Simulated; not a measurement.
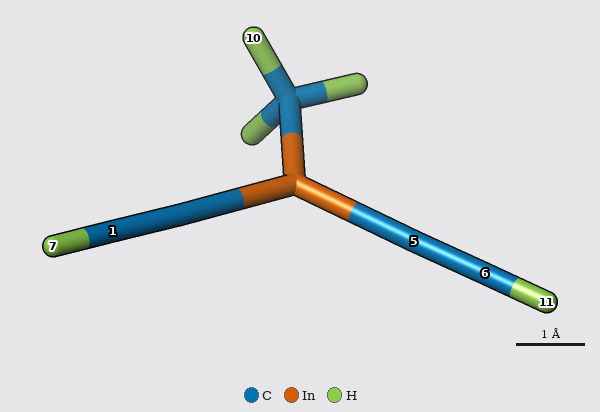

**Figure 1.** The structure (stick view, seen at a tilt; atoms are numbered from 1 in the order of the input). Sticks mark near contacts. Bond lengths as drawn: C–C 1.21 Å, C–H 1.07 to 1.09 Å and C–In 2.09 to 2.13 Å.

**Single-point calculation, with input and output: C$_{5}$H$_{5}$In**

The run: single-point calculation of C$_{5}$H$_{5}$In, SMILES C#[C][In]([CH3])[C]#C. Method and program: RKS B97M-V/def2-TZVPP.

The geometry comes from this level: PBE0-D4/def2-TZVP.

Input:
```yaml
crystal:
  periodic: [false, false, false]
  atoms:
    - {symbol: C, position_ang: [2.774629, -0.418036, -1.666768]}
    - {symbol: C, position_ang: [1.743559, -0.261028, -1.054084]}
    - {symbol: In, position_ang: [-0.009037, -0.001840, 0.058730]}
    - {symbol: C, position_ang: [-0.053935, -0.262713, 2.173870]}
    - {symbol: C, position_ang: [-1.701407, 0.523192, -1.052280]}
    - {symbol: C, position_ang: [-2.700277, 0.827377, -1.662859]}
    - {symbol: H, position_ang: [3.678922, -0.554401, -2.215465]}
    - {symbol: H, position_ang: [0.108151, -1.315505, 2.411947]}
    - {symbol: H, position_ang: [-1.012994, 0.052473, 2.582071]}
    - {symbol: H, position_ang: [0.748103, 0.315146, 2.634672]}
    - {symbol: H, position_ang: [-3.575704, 1.095344, -2.209834]}
basis:
  gaussian: {orbitals: def2-TZVPP}
hamiltonian: {xc: {name: B97M-V}}
output: {orbitals: {seedname: orbitals}}
```

Launched with:
```bash
dft run in.yaml --threads 4 --pin off --events-out ev --progress --plain --max-ram 10444MiB
```

Log:
```
Functional definition: B97M-V
  name "B97M-V"
  cite "Mardirossian & Head-Gordon, J. Chem. Phys. 142, 074111 (2015) doi:10.1063/1.4907719"
  cite "Becke, J. Chem. Phys. 107, 8554 (1997) doi:10.1063/1.475007"
  cite "Vydrov & Van Voorhis, J. Chem. Phys. 133, 244103 (2010) doi:10.1063/1.3521275"
  # Of w^i u^j: cxij and so on, Table III.
  parameter cx00 = 1.000
  parameter cx01 = 1.308
  parameter cx02 = 1.901
  parameter cx10 = 0.416
  parameter cx11 = 3.070
  parameter css00 = 1.000
  parameter css02 = -1.855
  parameter css10 = -5.668
  parameter css32 = -20.497
  parameter css42 = -20.364
  parameter cos00 = 1.000
  parameter cos01 = 1.573
  parameter cos03 = -6.298
  parameter cos10 = 2.535
  parameter cos32 = -6.427
  parameter b = 6.0
  parameter c = 0.01
  gx(w, u) = cx00 + cx01*u + cx02*u^2 + (cx10 + cx11*u)*w
  gss(w, u) = css00 + css02*u^2 + css10*w + (css32*w^3 + css42*w^4)*u^2
  gos(w, u) = cos00 + cos01*u + cos03*u^3 + cos10*w + cos32*w^3*u^2
  exchange = spin_sum(e_x_unif_s*gx(b97_w, b97_u_x))
  correlation = spin_sum(e_c_pw_mod_same_spin*gss(b97_w, b97_u_same))
      + integral(e_c_pw_mod_opposite_spin*gos(b97_w_opposite, b97_u_opposite)) + vv10(b, c)
1583 factors; their error is unknown
mean field evaluation 1: about -10418.4022 eV, gradient 8.9e1 eV
mean field evaluation 2: about -10387.7019 eV, gradient 1.3e2 eV
mean field evaluation 4: about -10436.9709 eV, gradient 2.6e1 eV
mean field evaluation 8: about -10438.5925 eV, gradient 7.6e-2 eV
mean field evaluation 16: about -10438.5758 eV, gradient 4.0e-4 eV
mean field -10438.57584842 eV, -383.6105869086 hartree, gradient 2.3e-5 eV, S^2 0.000000; 0 other end points of the search recorded, 0 dependent functions left out
reference -10438.57593160 eV, -383.6105899655 hartree; 28, 28 occupied and 247, 247 virtual orbitals, 1583 factors
Total energy: -10438.57593160 eV, -383.6105899655 hartree
```

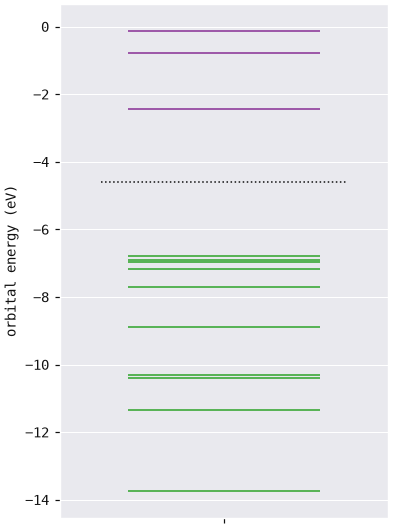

**Figure 2.** Orbital energies near the frontier; the dotted line parts filled from empty levels, and levels within 0.02 eV of each other stand side by side. Highest filled −6.78 eV, lowest empty −2.43 eV, 4.35 eV apart.

Key numbers:

```tsv
quantity	value
outcome	converged
total energy	−10438.5759 eV
SCF solution under orbital rotations	stable
HOMO	−6.78 eV
LUMO	−2.43 eV
hardware	4 threads of AMD EPYC, 23 GiB of memory available, shared host
wall time	8 s (CPU time 27 s)
peak memory	0.47 GiB
```
